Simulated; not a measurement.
**Single-point calculation of GaSi15O32 (charge −1) (part 1 of 2)**

GaSi15O32 (defect cell, 48 atoms in the cell, total charge −1), computed with DFT PBE, scalar-relativistic, plane waves, PAW, spin-polarised.

The structure derives from an entry of the Crystallography Open Database. Figures and captions count atoms from 1; the log counts them from 0 in places.

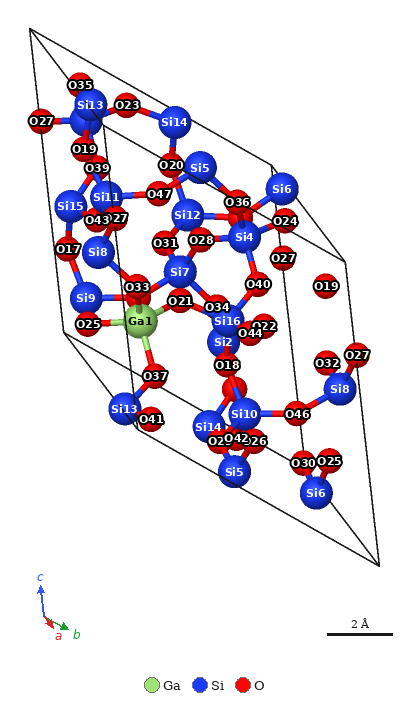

Fig. 1: The structure (ball-and-stick view of the cell of the calculation, seen slightly off an axis; atoms are numbered from 1 in the order of the input). An atom can appear more than once, as a periodic image.

## Summary

| quantity | value |
| --- | --- |
| outcome | converged |
| electrons treated | 266 |
| free energy | −31523.2964 eV |
| Fermi energy | 5.469 eV |
| gap on the k-point mesh | 4.74 eV |
| net moment of the cell | 0.00 μB |
| integrated absolute moment | 0.00 μB |
| largest force (length of the vector) | 1.521 eV/Å |
| hardware | 4 threads of AMD EPYC (Zen 5), 32 GiB of memory available, shared host |
| wall time | 2 min (CPU time 7.8 min) |
| peak memory | 3.2 GiB |

## Remarks

The program warns: some starting moments were not kept. The cell is charged and computed with a neutralising background, so its energy and pressure depend on the cell and aren't those of a real crystal.

## The input
```yaml
crystal:
  lattice:
    - [-4.9329, 4.9329, 6.4645]
    - [4.9329, -4.9329, 6.4645]
    - [4.9329, 4.9329, -6.4645]
  atoms:
    - { symbol: Ga, position: [0.6602207435, 0.1600554579, 0.3196032886], spin: 0.2 }
    - { symbol: Si, position: [0.1577851328, 0.657529423, 0.3147465458] }
    - { symbol: Si, position: [0.1664662008, 0.1580211664, 0.8212837418] }
    - { symbol: Si, position: [0.655833309, 0.663597866, 0.8214887221] }
    - { symbol: Si, position: [0.7810578073, 0.467828314, 0.0018389011] }
    - { symbol: Si, position: [0.2785365556, 0.9586389179, -0.0080674936] }
    - { symbol: Si, position: [0.2812600943, 0.4664486154, 0.4989406368] }
    - { symbol: Si, position: [0.799600023, 0.9702238035, 0.5049917606] }
    - { symbol: Si, position: [0.0922188975, 0.0917680594, 0.1833552855] }
    - { symbol: Si, position: [0.5946377523, 0.5946211675, 0.1886748073] }
    - { symbol: Si, position: [0.5929278476, 0.0913829583, 0.675228619] }
    - { symbol: Si, position: [0.0830073111, 0.5839725176, 0.6748622697] }
    - { symbol: Si, position: [0.7144637553, 0.0335637523, -0.0079599295] }
    - { symbol: Si, position: [0.2211485562, 0.5339943392, 0.0013634601] }
    - { symbol: Si, position: [0.2188024123, 0.0329196219, 0.4990751114] }
    - { symbol: Si, position: [0.7063006347, 0.5353311956, 0.5050838938] }
    - { symbol: O, position: [0.0826818339, 0.0351928133, 0.3167673163] }
    - { symbol: O, position: [0.5788088763, 0.5424576963, 0.3228841891] }
    - { symbol: O, position: [0.5809632644, 0.0183757879, 0.7956853862] }
    - { symbol: O, position: [0.0858530825, 0.5340056113, 0.8175045572] }
    - { symbol: O, position: [0.6379879406, 0.3525668696, 0.4673652874], spin: 0.09 }
    - { symbol: O, position: [0.1601840108, 0.8426936, 0.450624506] }
    - { symbol: O, position: [0.167210499, 0.3434037488, 0.9546714609] }
    - { symbol: O, position: [0.6590975517, 0.849156, 0.9595769603] }
    - { symbol: O, position: [0.4543952992, -0.0163474377, 0.1651532351], spin: 0.14 }
    - { symbol: O, position: [0.9671963953, 0.516076335, 0.1827572627] }
    - { symbol: O, position: [0.978157844, 0.0116586239, 0.6925093103] }
    - { symbol: O, position: [0.4648422254, 0.5211873668, 0.6872578726] }
    - { symbol: O, position: [0.6403040766, 0.4561479057, 0.0518350844] }
    - { symbol: O, position: [0.1372280218, 0.955347555, 0.043959235] }
    - { symbol: O, position: [0.1342248705, 0.4523541487, 0.5399287036] }
    - { symbol: O, position: [0.6480097885, 0.9665162243, 0.5411368221] }
    - { symbol: O, position: [0.8302675255, 0.1157118559, 0.4679001327], spin: 0.09 }
    - { symbol: O, position: [0.2914150216, 0.6080027646, 0.4501993597] }
    - { symbol: O, position: [0.3012936675, 0.1105726537, 0.9593778265] }
    - { symbol: O, position: [0.7883325692, 0.6116345965, 0.9550180364] }
    - { symbol: O, position: [0.7121112103, 0.1818894914, 0.1653851183], spin: 0.14 }
    - { symbol: O, position: [0.2155408217, 0.6666009878, 0.1820015708] }
    - { symbol: O, position: [0.2232757469, 0.1664915215, 0.6872006454] }
    - { symbol: O, position: [0.7157772604, 0.6813005706, 0.6930489943] }
    - { symbol: O, position: [0.9077625241, 0.0886906996, 0.0439102574] }
    - { symbol: O, position: [0.4119895367, 0.595869184, 0.0516713409] }
    - { symbol: O, position: [0.4068891707, 0.0882768268, 0.5402395698] }
    - { symbol: O, position: [0.8938590635, 0.5748103236, 0.5407475773] }
    - { symbol: O, position: [0.2351029254, 0.2817742592, 0.3168078974] }
    - { symbol: O, position: [0.7444788632, 0.7810387707, 0.3223363629] }
    - { symbol: O, position: [0.7327958829, 0.283965385, 0.8181491096] }
    - { symbol: O, position: [0.2155143151, 0.7774549712, 0.7955581729] }
magnetization:
  spin_polarized: true
total_charge: -1
basis:
  ecutwfc: 420
  fft_grid_basis: typed
kpoints:
  mp_grid: { grid: [2, 2, 2] }
hamiltonian:
  xc: pbe
  pseudopotentials: { kind: paw }
scf:
  occupations: { method: gaussian, width: 0.05 }
output:
  forces: true
  stress: false
  eigenvalues: true
  bader: true
  write_density: true
  volumetric_format: npy
  populations: true
```

Run as:
```bash
dft run input.yaml --threads 4 --pin off --max-ram 10240MiB --backend cpu --events-out ev --progress --plain --runs-dir out
```

## Log
```
Engine: dft, x86_64-unknown-linux-gnu
Pseudopotentials: kind: paw
Pseudopotential: Ga, paw, valence charge 13, recommended cutoff 420 eV (normal), Ga.paw
Pseudopotential: Si, paw, valence charge 4, recommended cutoff 420 eV (normal), Si.paw
Pseudopotential: O, paw, valence charge 6, recommended cutoff 420 eV (normal), O.paw
Functional definition: PBE
  parameter kappa = 0.804
  parameter beta = 0.06672455060314922
  exchange = pbe_x(kappa = kappa, mu = beta*pi^2/3)
  correlation = pbe_c(beta = beta)
Crystal: 48 atoms, lattice volume = 629.216 Å³
Basis set: ecut = 420 eV, 12345 PW (Γ), exchange–correlation on 128×128×128 points (8 copies of the dense FFT grid, shifted against one another)
Bands: 182, of which v1, the nominal top of the filled ones, is band 133 counted from 1 (132 counted from 0)
Symmetry: 1 space group operations
Space group: P1 (ITA 1), of the structure as read, at distance tolerance 8.6e-5 Å
Magnetic group: BNS 1.1 (UNI 1), of the structure as read, at distance tolerance 8.6e-5 Å
k-points: 8
Non-local potential: Ga, projectors of the file, l = 0: 2, l = 1: 2, l = 2: 3, l = 3: 1
Non-local potential: Si, projectors of the file, l = 0: 2, l = 1: 2, l = 2: 2
Non-local potential: O, projectors of the file, l = 0: 2, l = 1: 2, l = 2: 1
PAW form: soft (Blöchl's): semilocal exchange-correlation on the pseudo side does not see the compensation charge
PAW one-centre angular grid: Ga, 590 points (default); XC on 64 Gauss nodes
PAW one-centre angular grid: Si, 110 points (default); XC on 64 Gauss nodes
PAW one-centre angular grid: O, 110 points (default); XC on 64 Gauss nodes
Initial density: superposition of atomic densities (chi_scale 0.1, normalization cell, long waves kept (reshape's long-wave potential 0.37 eV rms))
Starting moments: Σ|m| = 0.66 μB on 5 of 48 sites
Initial wavefunctions: pseudopotential atomic-orbital guess
Functional: x = pbe(κ = 0.804, μ = 0.2195149727645171), c = pbe(β = 0.06672455060314922)
SCF iter   1: F=—  HF=-31547.231595 eV  |F-HF|=—  |Δ(HF+E_count)|=         —  Δρ=6.07e-2 (↑5.74e-2 ↓6.07e-2)  dr2=8.14e1  dr2_m=1.27e-1  M=0.000 μB ∫|m|=0.079 μB  β_m=0.30  ethr=3.10e-3  ⟨swp⟩=6.3  Hψ=13260  notcnv=0  defer=143
preconditioner: auto → Resta (q_TF=auto, 2.364 Å⁻¹)  ε∞=2.8  [insulator: Δε(μ)=5.807 eV  Ē_g=17.991 eV  σ=0.050 eV  W_gap=1.00  n_scr=152 (ndim 8)  ℏωp=24.1 eV  f_vac=0.035  D(μ)=0.00/eV (n_scr^D=0)  ε∞_Penn≈2.8]
spin=Collinear: Resta preconditioning applied to the charge; magnetization (m = ρ↑ − ρ↓) channel mixes plain (no charge-response kernel on spin).
SCF iter   2: F=—  HF=-31527.911741 eV  |F-HF|=—  |Δ(HF+E_count)|=    1.93e1  Δρ=2.98e-2 (↑2.75e-2 ↓2.98e-2)  dr2=1.95e1  dr2_m=6.34e-2  M=0.000 μB ∫|m|=0.064 μB  β_m=0.30  ethr=3.10e-3  ⟨swp⟩=3.0  Hψ=5628  notcnv=0  defer=674
SCF iter   3: F=—  HF=-31523.551621 eV  |F-HF|=—  |Δ(HF+E_count)|=    4.36e0  Δρ=1.56e-2 (↑1.52e-2 ↓1.56e-2)  dr2=3.04e0  dr2_m=3.19e-2  M=0.000 μB ∫|m|=0.060 μB  β_m=0.30  ethr=3.10e-3  ⟨swp⟩=3.1  Hψ=4504  notcnv=0  defer=674
SCF iter   4: F=—  HF=-31523.227120 eV  |F-HF|=—  |Δ(HF+E_count)|=   3.25e-1  Δρ=3.04e-3 (↑3.04e-3 ↓2.22e-3)  dr2=8.50e-2  dr2_m=1.62e-2  M=0.000 μB ∫|m|=0.043 μB  β_m=0.30  ethr=1.14e-3  ⟨swp⟩=2.5  Hψ=5094  notcnv=0  defer=674
SCF iter   5: F=—  HF=-31523.260273 eV  |F-HF|=—  |Δ(HF+E_count)|=   3.32e-2  Δρ=2.22e-3 (↑2.22e-3 ↓1.60e-3)  dr2=4.17e-2  dr2_m=8.36e-3  M=0.000 μB ∫|m|=0.034 μB  β_m=0.30  ethr=3.20e-5  ⟨swp⟩=1.3  Hψ=2245  notcnv=0  defer=674
SCF iter   6: F=—  HF=-31523.293406 eV  |F-HF|=—  |Δ(HF+E_count)|=   3.31e-2  Δρ=9.75e-4 (↑9.75e-4 ↓8.64e-4)  dr2=1.58e-3  dr2_m=4.33e-3  M=0.000 μB ∫|m|=0.026 μB  β_m=0.30  ethr=1.57e-5  ⟨swp⟩=2.0  Hψ=3818  notcnv=0  defer=674
SCF iter   7: F=—  HF=-31523.294606 eV  |F-HF|=—  |Δ(HF+E_count)|=   1.20e-3  Δρ=6.54e-4 (↑6.50e-4 ↓6.54e-4)  dr2=6.33e-4  dr2_m=2.27e-3  M=0.000 μB ∫|m|=0.021 μB  β_m=0.30  ethr=5.94e-7  ⟨swp⟩=2.1  Hψ=3502  notcnv=0  defer=674
Mixer restart at iter 7: flushing history
spin-set hold released at iteration 7 (site moments contracting): the magnetisation degrees of freedom join the quasi-Newton model from the next iteration; the mixer history was flushed
SCF iter   8: F=—  HF=-31523.295086 eV  |F-HF|=—  |Δ(HF+E_count)|=   4.80e-4  Δρ=4.79e-4 (↑4.68e-4 ↓4.79e-4)  dr2=3.45e-4  dr2_m=1.20e-3  M=0.000 μB ∫|m|=0.016 μB  β_m=0.65  ethr=2.38e-7  ⟨swp⟩=2.0  Hψ=2500  notcnv=0  defer=674
SCF iter   9: F=—  HF=-31523.295808 eV  |F-HF|=—  |Δ(HF+E_count)|=   7.22e-4  Δρ=4.21e-5 (↑3.99e-5 ↓4.21e-5)  dr2=1.53e-5  dr2_m=6.26e-6  M=0.000 μB ∫|m|=0.003 μB  β_m=0.82  ethr=1.30e-7  ⟨swp⟩=2.4  Hψ=3941  notcnv=0  defer=674
SCF iter  10: F=—  HF=-31523.296402 eV  |F-HF|=—  |Δ(HF+E_count)|=   5.94e-4  Δρ=2.32e-5 (↑2.32e-5 ↓1.43e-5)  dr2=5.67e-6  dr2_m=3.95e-7  M=0.000 μB ∫|m|=0.001 μB  β_m=0.77  ethr=5.74e-9  ⟨swp⟩=2.0  Hψ=4562  notcnv=0  defer=674
SCF iter  11: F=—  HF=-31523.296403 eV  |F-HF|=—  |Δ(HF+E_count)|=   1.90e-7  Δρ=7.23e-6 (↑4.46e-6 ↓7.23e-6)  dr2=6.78e-7  dr2_m=3.17e-8  M=0.000 μB ∫|m|=0.000 μB  β_m=0.73  ethr=2.13e-9  ⟨swp⟩=2.1  Hψ=4131  notcnv=0  defer=674
SCF iter  12: F=—  HF=-31523.296403 eV  |F-HF|=—  |Δ(HF+E_count)|=   6.17e-8  Δρ=1.39e-6 (↑1.27e-6 ↓1.39e-6)  dr2=5.16e-8  dr2_m=2.42e-9  M=0.000 μB ∫|m|=0.000 μB  β_m=0.87  ethr=3.76e-11  ⟨swp⟩=15.2  Hψ=18454  notcnv=0
SCF iter  13: F=-31523.296403 eV  HF=-31523.296403 eV  |F-HF|=1.60e-8  |Δ(HF+E_count)|=   4.20e-8  Δρ=1.08e-6 (↑1.08e-6 ↓1.06e-6)  dr2=2.25e-8  dr2_m=2.06e-11  M=0.000 μB ∫|m|=0.000 μB  ethr=1.94e-11  ⟨swp⟩=3.9  Hψ=7757  notcnv=0
SCF 1 converged in 13 iterations: F = -31523.296403 eV  dr2 = 2.25e-8
  greatest PAW one-centre occupation: 0.996 electrons in one spin orbital (limit 2), on the Ga atom at site 0 (counted from 0), in its partial waves of l = 2
```

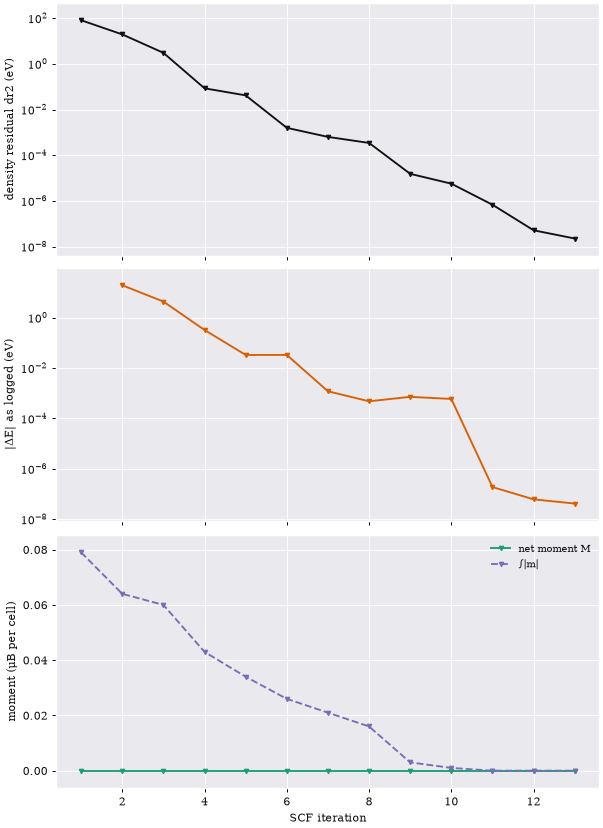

Fig. 2: Convergence of the self-consistent field: density residual dr2, size of the energy change and magnetic moment against the SCF iteration. The residual falls at every step. The net moment stays at 0.0 μB per cell, and ∫|m| falls to zero.

```
WARN: the starting moments were not kept: the SCF closed with an absolute magnetisation of 4.9e-6 μB, where they sum to 0.66 μB in size (5 sites). That is at most 0.1 of that sum. Measured as dr2_m measures the in/out step, that magnetisation stands 9.8e-13 eV from none, at or under the dr2_threshold of 1.0e-7 eV: it is no larger than a step whose dr2_m would equal this threshold. The system may hold no moment; this SCF shows only that its start led to no more than that. To try another start: raise the starting moments (crystal.atoms[].spin, magnetization.per_species, magnetization.initial_magnetization, or on a non-collinear deck that types none of these the spinor_matrix: blocks that start its atoms; where the total moment is fixed, keep their sum and leave initial_magnetization as it is; typed ones take the place of any that the run laid by itself, positive ones on a crystal's lanthanoids without a Hubbard term where scf.initial_density.shell_occupations: [] is typed) or, if the notice of its spin-set hold's release reads "site moments contracting" or "site moments show no strong build", lengthen the hold (scf.mixing.spin_hold: { on: { confirm: 4 } }). Each may lead to a state that holds a moment. A second SCF, from the converged charge density, with the starting moments and any scf.initial_density.shell_occupations laid on it anew, would have followed, and was not run: the deck does not ask for one (magnetization.retry_lost_moments is false, the default). To let it run, set magnetization.retry_lost_moments: true and run the deck again, where that key's refused combinations let it; where memory then withholds it, that run's warning says so.
SCF converged after 13 iterations
Magnetization: 0.0000 μB (133.0000 up, 133.0000 down)
Absolute magnetization: 0.0000 μB (∫|ρ↑−ρ↓|, with the PAW one-centre terms)
Spin contamination: 0.0000 ħ² per cell (⟨S²⟩ above its minimum at these occupations)
Per-site moments (μB) at R_I (Å): [(-2.0512478801687074e-8, 0.7525210199126164), (1.6901331565298231e-9, 0.6696878115113991), (4.326676908279847e-9, 0.6703922357083463), (4.19256239197301e-9, 0.6703675224271458), (2.2598450571172654e-9, 0.669601612174357), (-4.770700526455814e-8, 0.6650861095361035), (1.4278320818548712e-9, 0.6696005088706799), (-2.892613078654224e-8, 0.6662778113070918), (8.593787730231391e-9, 0.6698532336040921), (4.147395837341515e-9, 0.670443850934719), (5.383463881256435e-9, 0.6681724968358059), (5.38976518542153e-9, 0.6682178453736622), (-4.930243667576265e-8, 0.6649588843375774), (2.2646047770339884e-9, 0.6695649540020766), (1.3689627527607176e-9, 0.6696444089748441), (-2.8404475963877086e-8, 0.6662968766476262), (-1.8486987292628576e-8, 0.6699210524082383), (1.3707160400369043e-8, 0.6714310265241629), (3.317954918037126e-8, 0.6716353209159632), (-1.356541169232282e-8, 0.6690663129524096), (-9.360094976561236e-8, 0.6662968766476262), (-7.586463710648003e-9, 0.6696444089748441), (-2.1434444905188596e-8, 0.6703922357083463), (4.972765776471382e-8, 0.6718586968238498), (-1.1791299683711056e-7, 0.6650861095361035), (-1.2064937016261764e-8, 0.6699484769306371), (3.204583272030026e-8, 0.6733073163816312), (-1.4070937606209558e-8, 0.6700158750636019), (-1.4069316829243282e-8, 0.6705493690749821), (1.9607202830121352e-8, 0.6707205579616642), (-5.5258782816931284e-9, 0.6698836024784026), (1.6967707576376803e-8, 0.6681724968358059), (-8.966148874598174e-8, 0.6662778113070918), (-7.844448801977406e-9, 0.6696005088706799), (5.17085732027732e-8, 0.6718181985044118), (-2.081899417663098e-8, 0.6703675224271458), (-1.0867747577696985e-7, 0.6649588843375774), (-1.1303451049936254e-8, 0.6698989441632685), (-1.4059285697109027e-8, 0.6700173944594442), (3.279400857906356e-8, 0.6733440070919573), (1.879187320143559e-8, 0.6707444844249604), (-1.4695339793386508e-8, 0.670443850934719), (-6.171334264097226e-9, 0.6699771173346353), (1.658006087884987e-8, 0.6682178453736622), (-1.8060561114900533e-8, 0.6698532336040921), (1.3068050789772608e-8, 0.6714824540914107), (-1.4120240039601148e-8, 0.6690232327403697), (3.45785581048715e-8, 0.6716468863863877)]
Free energy (F): -31523.296403 eV
Harris-Foulkes:  -31523.296403 eV  (|F-HF|=1.60e-8)
Internal energy: -31523.296403 eV  (E = F + TS)
E sigma→0 (E₀):  -31523.296403 eV
Fermi energy:    5.469042 eV
--- Per-component energies (eV) ---
  E_band       = -1226.260710
  E_kinetic    = 6509.333000
  E_local      = -18642.247411  (includes V_loc(G=0)·N_el)
  E_nonlocal   = 2333.461039
  E_hartree    = 7014.601599
  E_xc         = -3288.168170
  E_vxc        = -3812.646606  (∫ρ·V_xc dr)
  E_paw        = -14780.153735  (= ΣΔE_a)
  E_vpaw       = -1643.450127  (= ΣTr[D̂ρ^β])
  E_aug_tail   = 0.082325  (compensation charges beyond the density's cutoff)
  E_ewald      = -10670.205049
  E_smearing   = -0.000000  (= −TS)
  E_closure    = -0.000000  (closes the sum)
  E_deformation_potential = -11.515538  (in the stress; not in F)
  Σ components = -31523.296403   (vs F -31523.296403, Δ=0.00e0)
```
